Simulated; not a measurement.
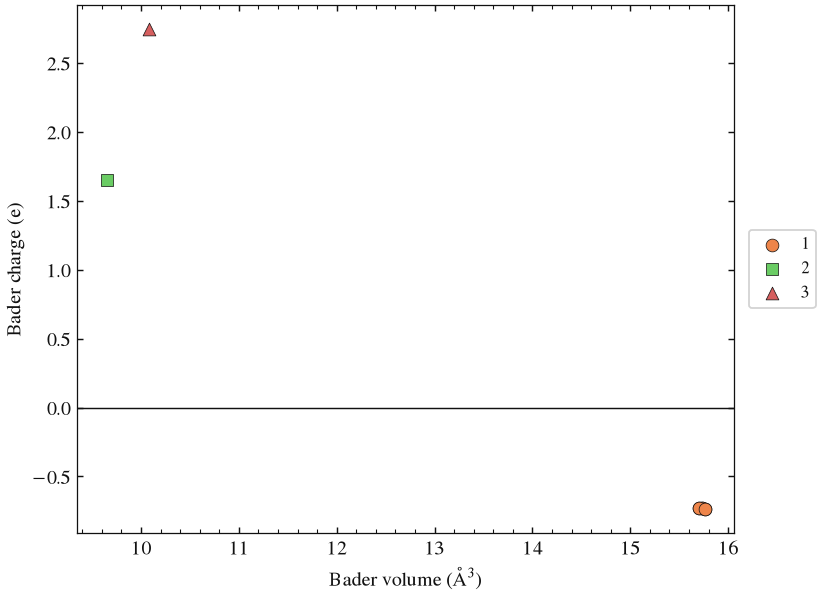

Bader charges of the atoms (positive: electrons lost), against the volumes of their basins.

The material is NbFeF₆, space group R-3, 8 atoms in the cell; a = 5.64 Å, b = 5.64 Å, c = 5.64 Å, α = 57.45°, β = 57.45°, γ = 57.45°.

Computed with an electronic-structure code: DFT with r2SCAN, PAW plane waves, spin-polarised, 4×4×4 k mesh, 500 eV cutoff, Fermi-Dirac smearing of 0.011 eV.

Question: Which number is which element?

Answer: 1 is F; 2 is Fe; 3 is Nb. The Bader charges are Nb +2.75 e, Fe +1.65 e and F −0.73 e.

This magnetic state lies 16 meV an atom above the lowest one found.

Cost: the run behind this (8 atoms in its input) took 2.5 min on one thread (processor not recorded). The program was a development build.
